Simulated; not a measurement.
# Ta 5d states at the surface of Ta

A free-standing slab of Ta with (110) faces, 6 atomic layers thick. Calculated with the PBEsol functional (a plane-wave cutoff of 420 eV and 22 × 22 × 1 k-points). Curves are smoothed (Gaussian, σ = 0.15 eV).

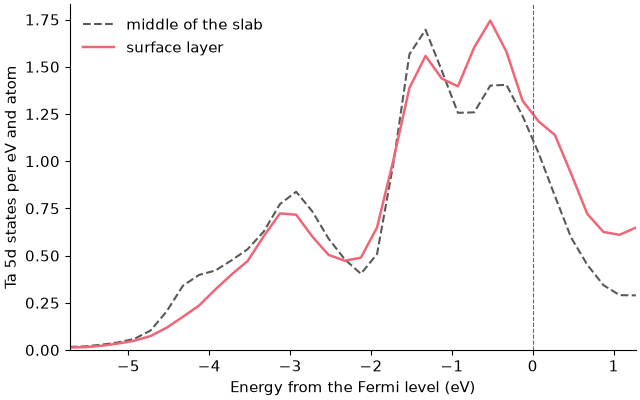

In the range drawn the filled Ta 5d states of a surface atom lie at −1.60 eV on average, those of an atom in the middle of the slab at −1.77 eV. At the Fermi level the surface atom has 1.3 Ta 5d states per eV, the inner one 1.1.

The run has no spin–orbit coupling, which matters for Ta. So thin a slab has no true bulk in its middle.

The run (SCF, states at listed k-points and DOS, PBEsol, Ta, 6 atoms, k-mesh 22×22×1, cutoff 420 eV) took 27 s on 4 threads of Intel Xeon at 2.80GHz (Skylake/Cascade Lake), shared host.
